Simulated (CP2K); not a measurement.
## Electronic structure of CoPd in real space

```
Pd Co
1.0
    -0.79340   -0.24472    4.58793
    -0.79340    2.57229    0.00000
    -3.77312   -1.16379   -2.29396
Pd Co
2 2
Direct
  0.51721 0.00000 0.50304
  0.01721 0.50000 0.50304
  0.51507 0.50245 0.00714
  0.01507 0.00245 0.00714
```

Space group P1; a structure from a database of computed crystals, not necessarily the ambient phase; changed on purpose from its base cell (atoms moved at random by about 0.05 A); computed pressure about −9 GPa in this cell; spin-polarised.

Computed with Kohn-Sham DFT of a periodic cell, PBEsol, GTH-PBE with UZH-TZVP basis (short-range sets on d metals) (CP2K 2026.2).

The density is the valence pseudo-density of a pseudopotential calculation; it isn't the true density close to the nuclei.

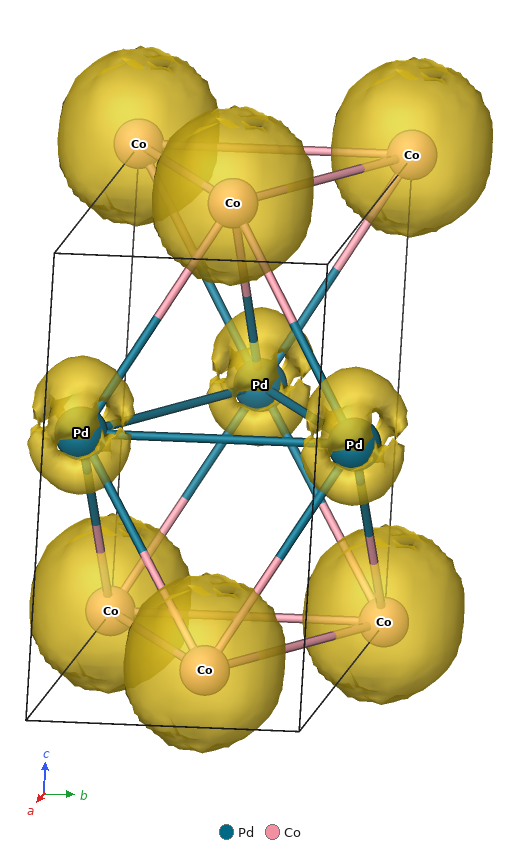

Figure 1. Isosurface of the spin density at +0.15 e/Å³ (yellow), seen slightly off an axis. Sticks mark near contacts.

Q: Describe the spin distribution.

A: The spin density sits on Co: +2.1 μB (×2) in one cell of 4 atoms, with smaller moments on other sites: Pd (up to +0.15 μB): parallel moments, as they must be, since the calculation's own cell holds one magnetic site. The cell of the calculation (2 atoms) carries 2.2 μB of net spin moment.

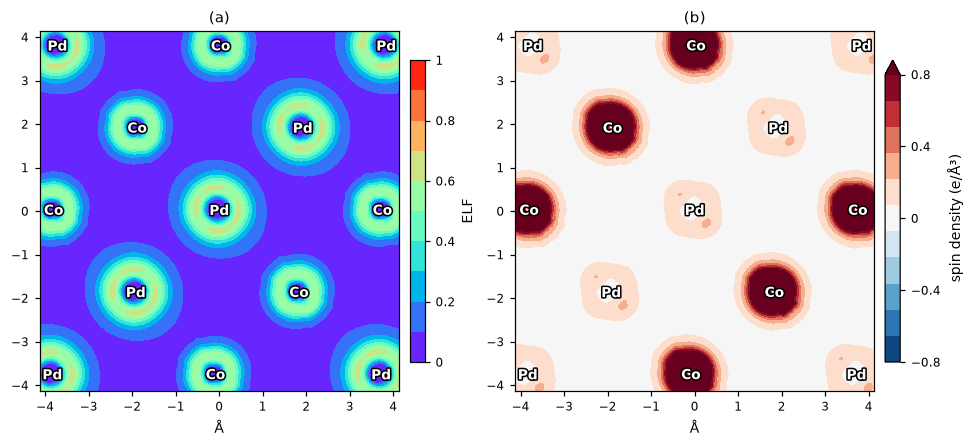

Figure 2. (a) electron localisation function of the up spins; (b) spin density on the (111) plane of the cell of the magnetic structure.

Q: Read the bonding off the picture.

A: The plane passes through Pd and Co nuclei.
Co–Pd (2.63 Å): the ELF is about 0.10 at the midpoint.
Pd–Pd (2.69 Å): the ELF is about 0.10 at the midpoint.
Co–Co (2.69 Å): the ELF is about 0.10 at the midpoint.
Co–Pd (2.67 Å): the ELF is about 0.10 at the midpoint.
The features right at Pd and Co lie inside the core regions, where the map follows smoothed inner orbitals and isn't to be read closely.

Cost: the PBEsol single point behind this (2 atoms in its input) needed 21 min of wall time on one thread of Arm Neoverse V1. Command: `OMP_NUM_THREADS=1 cp2k.psmp -i copd_scf.inp -o copd_scf.out`. The host was shared with other jobs.
